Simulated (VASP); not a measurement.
# Bands of MoS₂ along high-symmetry lines under strain

MoS₂ (space group P6̄m2, No. 187), with a = 3.184 Å and c = 17.335 Å. A PBEsol calculation by VASP (10 × 10 × 2 k-points). Changes of the cell edges count from the unstrained cell. Each panel has its zero at its own valence-band top.

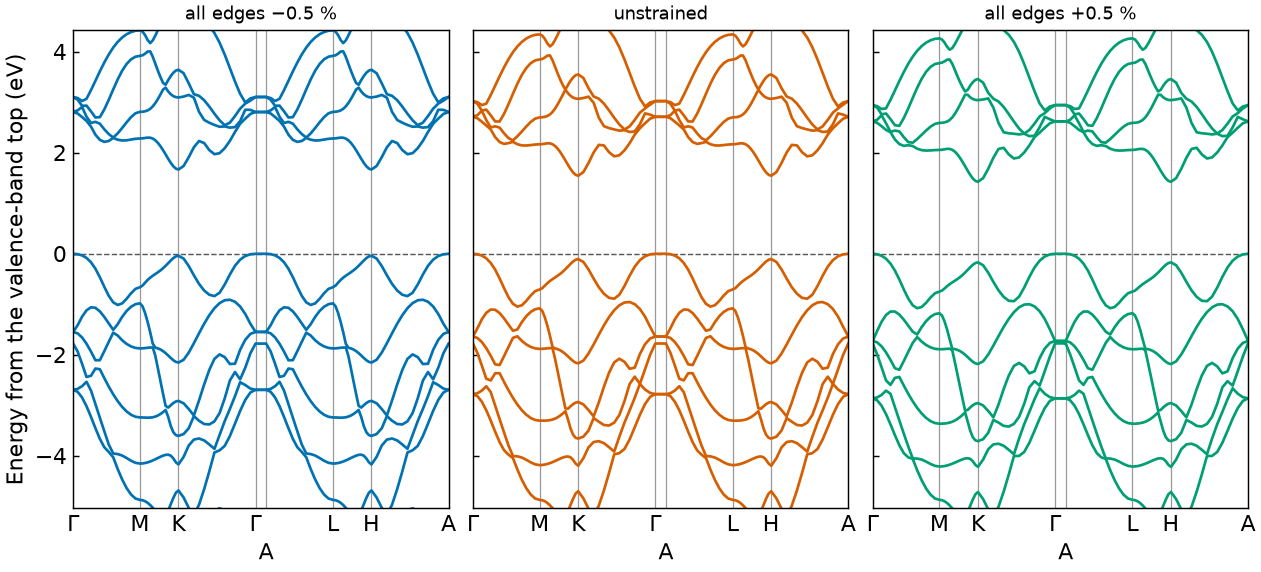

| cell | gap on the path (eV) | smallest vertical gap (eV) | valence top | conduction bottom |
| --- | --- | --- | --- | --- |
| all edges −0.5 % | 1.67 | 1.71 | Γ and A | K and H |
| unstrained | 1.55 | 1.65 | Γ and A | K and H |
| all edges +0.5 % | 1.43 | 1.60 | Γ and A | K and H |

The gap on this path is largest at all edges −0.5 %, 1.67 eV, and smallest at all edges +0.5 %, 1.43 eV. PBEsol as a rule gives too small a gap, so the measured one is probably larger. The run leaves out spin–orbit coupling, which splits some of these bands by up to a few tenths of an eV.

Measured cost of the runs behind these results (VASP, SCF and bands, PBEsol, MoS2, 3 atoms, k-mesh 10×10×2, cutoff 400 eV): 3 runs, 78 to 87 s each, on 4 MPI ranks of AMD EPYC 7R43 (Zen 3), shared host.
